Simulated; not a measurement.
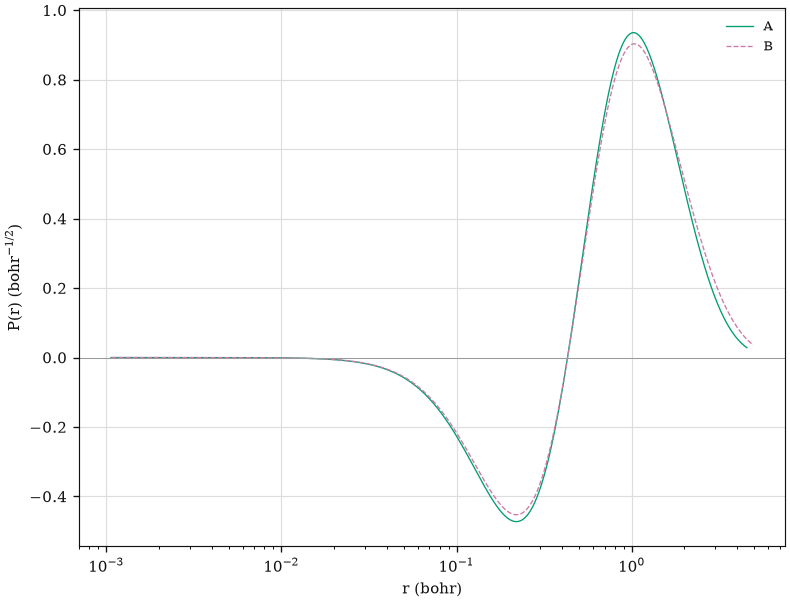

Two charge states of silver were computed: Ag²⁺ in [Kr] 4d9; Ag⁺ in [Kr] 4d10. Level of theory: scalar-relativistic Kohn-Sham, PBE, spin-unpolarised, spherical densities, point nucleus. Computed with the in-house radial solver.

The plot shows P(r) = r R(r) of the 4d orbital in both runs (large components where relativistic).

**Which curve belongs to which run?**

A is Ag²⁺ in [Kr] 4d9 (⟨r⟩ = 1.31 bohr, eigenvalue −28.9 eV); B is Ag⁺ in [Kr] 4d10 (⟨r⟩ = 1.39 bohr, eigenvalue −15.6 eV). Fewer electrons screen less, so the orbital shrinks.

Run times: two timed runs behind this needed 0.08 s of wall time each, on one thread (processor not recorded).
